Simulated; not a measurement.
# N: single-point calculation

The run: single-point calculation of N (Pa-3, 8 atoms in the cell). Method and program: DFT PBE, scalar-relativistic, plane waves, PAW, no spin polarisation.

The structure derives from a Materials Project entry. Figures and captions count atoms from 1; the log counts them from 0 in places.

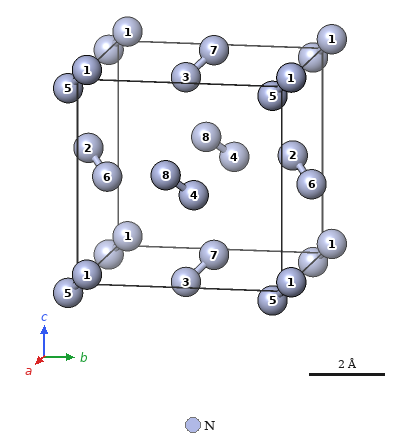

*The structure (ball-and-stick view of the cell of the calculation, seen slightly off an axis; atoms are numbered from 1 in the order of the input). An atom can appear more than once, as a periodic image.*

Near neighbours in the periodic cell (some may lie outside the picture): N has 1 N at 1.11 Å.

Input file
```yaml
crystal:
  lattice:
    - [5.56051766, 0.0, 0.0]
    - [0.0, 5.56051766, 0.0]
    - [0.0, 0.0, 5.56051766]
  atoms:
    - { symbol: "N", position: [0.05739733, 0.05739733, 0.05739733] }
    - { symbol: "N", position: [0.44260267, 0.94260267, 0.55739733] }
    - { symbol: "N", position: [0.55739733, 0.44260267, 0.94260267] }
    - { symbol: "N", position: [0.94260267, 0.55739733, 0.44260267] }
    - { symbol: "N", position: [0.94260267, 0.94260267, 0.94260267] }
    - { symbol: "N", position: [0.55739733, 0.05739733, 0.44260267] }
    - { symbol: "N", position: [0.44260267, 0.55739733, 0.05739733] }
    - { symbol: "N", position: [0.05739733, 0.44260267, 0.55739733] }
basis:
  ecutwfc: 420
  fft_grid_basis: typed
kpoints:
  mp_grid: { grid: [6, 6, 6] }
hamiltonian:
  xc: pbe
  pseudopotentials: { kind: paw }
scf:
  occupations: { method: gaussian, width: 0.05 }
output:
  forces: true
  stress: true
  eigenvalues: true
  bader: true
  write_density: true
  volumetric_format: npy
  elf: true
```

Machine: 2 threads of AMD EPYC (Zen 3), 189 GiB of memory available, shared host.

Run as:
```bash
dft run input.yaml --threads 2 --pin off --max-ram 4096MiB --backend cpu --events-out ev --progress --plain --runs-dir out
```

Output
```
Engine: dft, x86_64-unknown-linux-gnu
Pseudopotentials: kind: paw
Pseudopotential: N, paw, valence charge 5, recommended cutoff 420 eV (normal), N.paw
Functional definition: PBE
  parameter kappa = 0.804
  parameter beta = 0.06672455060314922
  exchange = pbe_x(kappa = kappa, mu = beta*pi^2/3)
  correlation = pbe_c(beta = beta)
Crystal: 8 atoms, lattice volume = 171.928 Å³
Basis set: ecut = 420 eV, 3407 PW (Γ), exchange–correlation on 80×80×80 points (8 copies of the dense FFT grid, shifted against one another)
Bands: 28, of which v1, the nominal top of the filled ones, is band 20 counted from 1 (19 counted from 0)
Symmetry: 24 space group operations
Space group: Pa-3 (ITA 205), of the structure as read, at distance tolerance 5.6e-5 Å
k-points: 24 of 216
Non-local potential: N, projectors of the file, l = 0: 2, l = 1: 2, l = 2: 1
PAW form: soft (Blöchl's): semilocal exchange-correlation on the pseudo side does not see the compensation charge
PAW one-centre angular grid: N, 110 points (default); XC on 64 Gauss nodes
Initial density: superposition of atomic densities (neutral atoms: chi_scale 0, normalization atom), corrected by the library's trained network
Initial wavefunctions: pseudopotential atomic-orbital guess
Functional: x = pbe(κ = 0.804, μ = 0.2195149727645171), c = pbe(β = 0.06672455060314922)
SCF iter   1: F=—  HF=-3072.079669 eV  |F-HF|=—  |Δ(HF+E_count)|=         —  Δρ=3.25e-3  dr2=1.61e-2  ethr=1.77e-3  ⟨swp⟩=5.2  Hψ=2891  notcnv=0
preconditioner: auto → Resta (q_TF=auto, 2.140 Å⁻¹)  ε∞=2.9  [insulator: Δε(μ)=7.247 eV  Ē_g=12.951 eV  σ=0.050 eV  W_gap=1.00  n_scr=26 (ndim 8)  ℏωp=17.9 eV  f_vac=0.245  D(μ)=0.00/eV (n_scr^D=0)  ε∞_Penn≈2.9]
SCF iter   2: F=—  HF=-3072.099706 eV  |F-HF|=—  |Δ(HF+E_count)|=   2.00e-2  Δρ=1.44e-3  dr2=2.88e-3  ethr=4.04e-5  ⟨swp⟩=2.1  Hψ=1316  notcnv=0  defer=38
SCF iter   3: F=—  HF=-3072.101737 eV  |F-HF|=—  |Δ(HF+E_count)|=   2.03e-3  Δρ=4.27e-4  dr2=1.66e-4  ethr=7.19e-6  ⟨swp⟩=2.0  Hψ=1079  notcnv=0  defer=38
SCF iter   4: F=—  HF=-3072.101833 eV  |F-HF|=—  |Δ(HF+E_count)|=   9.55e-5  Δρ=5.68e-5  dr2=5.31e-6  ethr=4.15e-7  ⟨swp⟩=2.4  Hψ=1025  notcnv=0  defer=38
SCF iter   5: F=—  HF=-3072.101858 eV  |F-HF|=—  |Δ(HF+E_count)|=   2.50e-5  Δρ=1.40e-5  dr2=3.44e-7  ethr=1.33e-8  ⟨swp⟩=2.0  Hψ=1018  notcnv=0  defer=38
SCF iter   6: F=-3072.101858 eV  HF=-3072.101858 eV  |F-HF|=2.66e-9  |Δ(HF+E_count)|=   8.31e-7  Δρ=2.81e-6  dr2=1.00e-8  ethr=2.50e-10  ⟨swp⟩=6.7  Hψ=2764  notcnv=0
SCF 1 converged in 6 iterations: F = -3072.101858 eV  dr2 = 1.00e-8
  greatest PAW one-centre occupation: 0.856 electrons in one spin orbital (limit 2), on the N atom at site 6 (counted from 0), in its partial waves of l = 0
SCF converged after 6 iterations
Free energy (F): -3072.101858 eV
Harris-Foulkes:  -3072.101858 eV  (|F-HF|=2.66e-9)
Internal energy: -3072.101858 eV  (E = F + TS)
E sigma→0 (E₀):  -3072.101858 eV
Fermi energy:    -1.718914 eV
--- Per-component energies (eV) ---
  E_band       = -413.387073
  E_kinetic    = 1002.327899
  E_local      = -2911.442711  (includes V_loc(G=0)·N_el)
  E_nonlocal   = 383.520909
  E_hartree    = 924.392726
  E_xc         = -460.723437
  E_vxc        = -582.723740  (∫ρ·V_xc dr)
  E_paw        = -1018.407355  (= ΣΔE_a)
  E_vpaw       = -153.852948  (= ΣTr[D̂ρ^β])
  E_aug_tail   = 0.000706  (compensation charges beyond the density's cutoff)
  E_ewald      = -991.770596
  E_smearing   = -0.000000  (= −TS)
  E_closure    = -0.000000  (closes the sum)
  Σ components = -3072.101858   (vs F -3072.101858, Δ=0.00e0)
--- Forces (eV/Å), atoms counted from 1 ---
  atom   1  N     -0.34734222    -0.34734222    -0.34734222
  atom   2  N      0.34734222     0.34734222    -0.34734222
  atom   3  N     -0.34734222     0.34734222     0.34734222
  atom   4  N      0.34734222    -0.34734222     0.34734222
  atom   5  N      0.34734222     0.34734222     0.34734222
  atom   6  N     -0.34734222    -0.34734222     0.34734222
  atom   7  N      0.34734222    -0.34734222    -0.34734222
  atom   8  N     -0.34734222     0.34734222    -0.34734222
  max |Σ_I F_I| component: 3.89e-16 eV/Å
--- Stress (GPa, compression-positive) ---
       -0.042504      -0.000000       0.000000
       -0.000000      -0.042504       0.000000
        0.000000       0.000000      -0.042504
  P = ⅓ Tr σ = -0.0425 GPa (-0.425 kbar)
--- Band table (eV; the first three rows and the last of 24) ---
  k-point 0: bands = ["-23.4678", "-23.3999", "-23.3999", "-23.3999", "-8.9789", "-8.9789", "-8.9789", "-8.7878", "-7.0486", "-7.0486", "-7.0486", "-6.8413", "-6.8413", "-6.6488", "-6.6488", "-6.6488", "-6.3221", "-5.3894", "-5.3894", "-5.3894", "1.9215", "1.9215", "1.9215", "2.8249", "2.8249", "2.8249", "3.1268", "3.1268"]
  k-point 1: bands = ["-23.4632", "-23.4043", "-23.3997", "-23.3997", "-8.9753", "-8.9742", "-8.9654", "-8.7999", "-7.0653", "-7.0458", "-7.0420", "-6.8622", "-6.8324", "-6.7609", "-6.6704", "-6.6651", "-6.1539", "-5.4162", "-5.3817", "-5.3813", "1.9770", "1.9826", "2.0115", "2.7980", "2.8052", "2.8471", "3.0653", "3.1088"]
  k-point 2: bands = ["-23.4508", "-23.4168", "-23.3996", "-23.3996", "-8.9676", "-8.9656", "-8.9291", "-8.8335", "-7.0983", "-7.0694", "-7.0191", "-6.9150", "-6.8366", "-6.8056", "-6.7281", "-6.7080", "-5.8933", "-5.5048", "-5.3670", "-5.3665", "2.1070", "2.1206", "2.2534", "2.7284", "2.7451", "2.8728", "2.9051", "3.0565"]
  k-point 23: bands = ["-23.4163", "-23.4163", "-23.4163", "-23.4163", "-8.9770", "-8.9770", "-8.9770", "-8.9770", "-7.0382", "-7.0382", "-7.0382", "-7.0382", "-6.6441", "-6.6441", "-6.6441", "-6.6441", "-5.6064", "-5.6064", "-5.6064", "-5.6064", "2.5731", "2.5731", "2.5731", "2.5731", "2.7781", "2.7781", "2.7781", "2.7781"]
--- Bader charges: 8 sites ---
  site symbol  charge [e]  shift [e]
     0      N      0.0000     0.0000
     1      N      0.0000     0.0000
     2      N      0.0000     0.0000
     3      N      0.0000     0.0000
     4      N      0.0000     0.0000
     5      N      0.0000     0.0000
     6      N      0.0000     0.0000
     7      N      0.0000     0.0000
  estimated error of the sums over rays = 2.2e-5 e
```

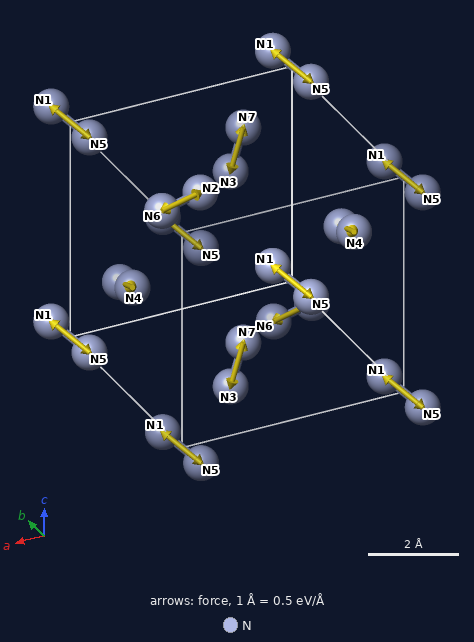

*Forces on the atoms as yellow arrows (ball-and-stick view of the cell of the calculation, seen at an oblique angle; atoms are numbered from 1 in the order of the input).*

The largest act on all 8 N atoms (0.60 eV/Å). The geometry is not a stationary point of this energy.

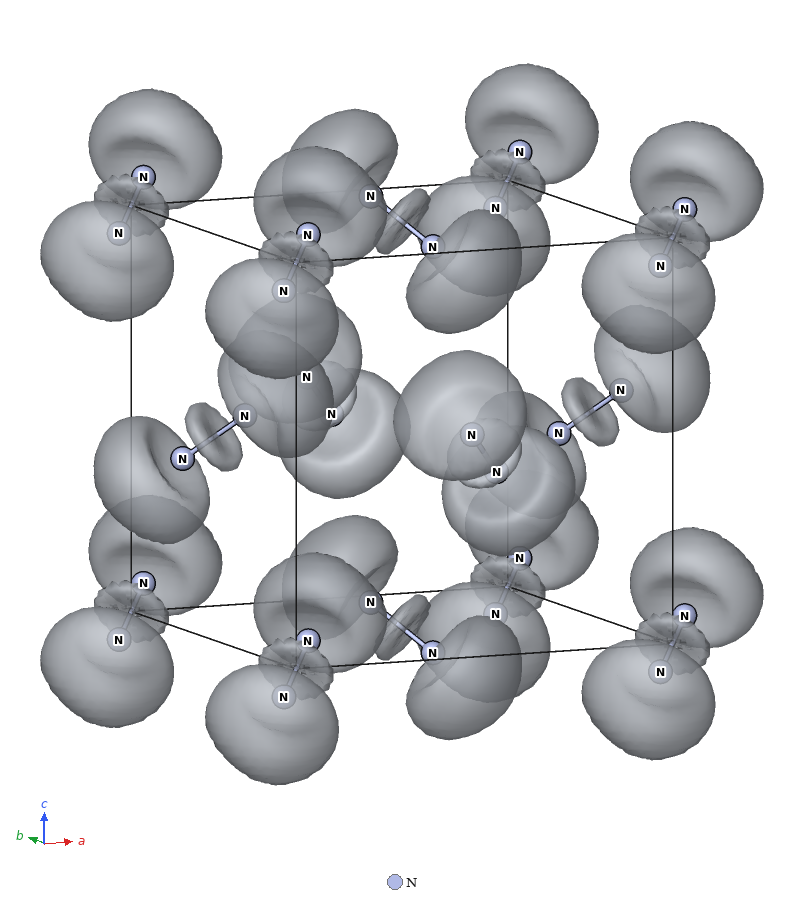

*Isosurface of the ELF at 0.8 (grey), seen slightly off an axis. Core shells and regions of very low density are left out. Sticks mark near contacts. The outline is the cell set on symmetry axes.*

Values along the shortest contacts: N–N (1.11 Å): the ELF peaks at about 0.85 between the atoms (inside overlapping PAW spheres, so only a guide) (a double or triple bond). Core electrons are frozen (PAW), so the fields are smoothed inside the atomic spheres.

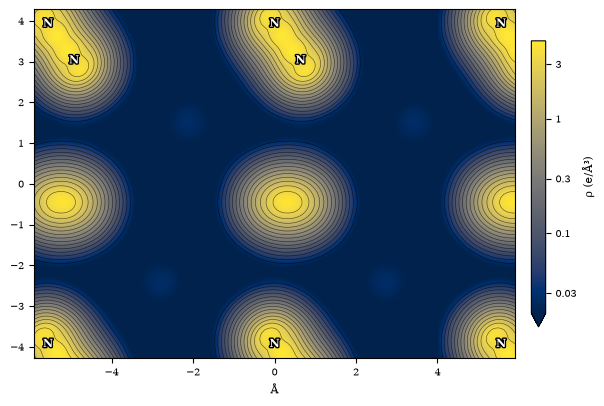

*Valence charge density (pseudo) on the (110) plane of the conventional cell.*

Atoms in the plane: N. N–N (1.11 Å): ρ is about 4.5 e/Å³ halfway. The density dies away to nearly zero in the voids.

Summary

```tsv
quantity	value
outcome	converged
space group (tolerance 0.01 Å)	Pa-3 (205)
electrons treated	40
free energy	−3072.1019 eV
Fermi energy	−1.719 eV
gap on the k-point mesh	7.28 eV
pressure	−0.04 GPa
largest force (length of the vector)	0.602 eV/Å
wall time	90 s (CPU time 3 min)
peak memory	0.45 GiB
```
